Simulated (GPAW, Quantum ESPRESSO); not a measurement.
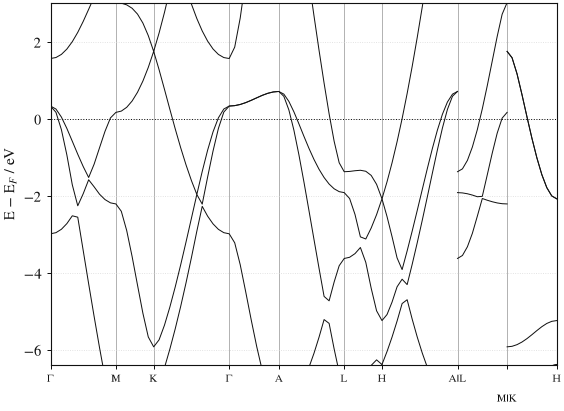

Band structure. Energies are counted from the Fermi level.

### Which system does the plot belong to?
A. rocksalt AgCl, space group Fm-3m, 2 atoms in the primitive cell (cubic a = 5.470 Å); PBE+SOC
B. AlB2-type MgB2, space group P6/mmm (No. 191), 3 atoms in the cell (a = 3.085 Å, c = 3.523 Å (hexagonal axes)); PBEsol
C. rocksalt HfC, space group Fm-3m (No. 225), 2 atoms in the primitive cell (cubic a = 4.650 Å); BP86+SOC

B. A metal: 3 bands cross the Fermi level along this path. Bands cross the Fermi level on Γ–M, K–Γ, A–L, H–A, L–M and K–H, and not on M–K, Γ–A and L–H. At Γ the nearest levels lie 2.98 eV below and 0.34 eV above the Fermi level. A hexagonal (primitive) lattice: the path Γ–M–K–Γ–A–L–H–A|L–M|K–H runs through the special points of its Brillouin zone.

Level of theory: PBEsol, PAW data sets generated in the run's folder for this functional, no spin polarisation, no spin-orbit coupling, 10×10×8 k mesh, 800 eV cutoff, Fermi-Dirac smearing of 0.05 eV; code GPAW.

The cell is at −3 GPa in this functional. Bands are joined in order of energy, so crossings between the computed points show as kinks or gaps.

Wall times: PBE band structure with spin-orbit coupling in Quantum ESPRESSO (2 atoms), 6.5 min on one thread of Arm Neoverse V1. The hosts were shared, so the times are rough.
